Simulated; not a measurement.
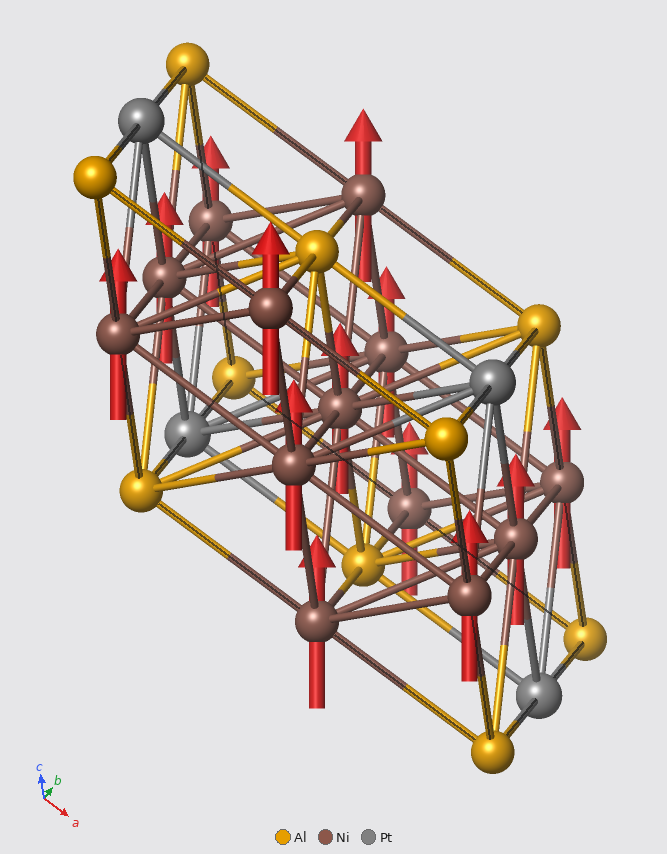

Structure drawing (ball-and-stick), viewed slightly off an axis. The edges of the cell (the run's own, in a reduced setting) are marked. Arrows are the site magnetic moments above 0.25 μB; longer means larger, and red and blue are up and down (without spin-orbit coupling the axis itself is arbitrary).

This is the state reached for Al2Ni5Pt. Electronic-structure method: DFT PBE, scalar-relativistic, plane waves, PAW. Parameters: a basis cut at 420 eV, k-points about 0.19 Å⁻¹ apart, Gaussian smearing of 0.1 eV, collinear spins.

Question: Describe the spin arrangement.

Answer: Ferromagnetic (within this cell). Site moments: 5 Ni +0.3 to +0.4 μB. The net spin moment of the whole cell is 1.6 μB.

The model was built from a structure listed in the Materials Project, with elements exchanged, so it need not be a known form of the compound. Relaxation method: DFT PBE, scalar-relativistic, plane waves, PAW.

Timing: the PBE cell relaxation behind this (8 atoms in its input) took 6.2 min of wall time on one thread of Arm Neoverse V1, with a peak memory of 0.83 GiB. The host was shared with other jobs. The program was a development build.
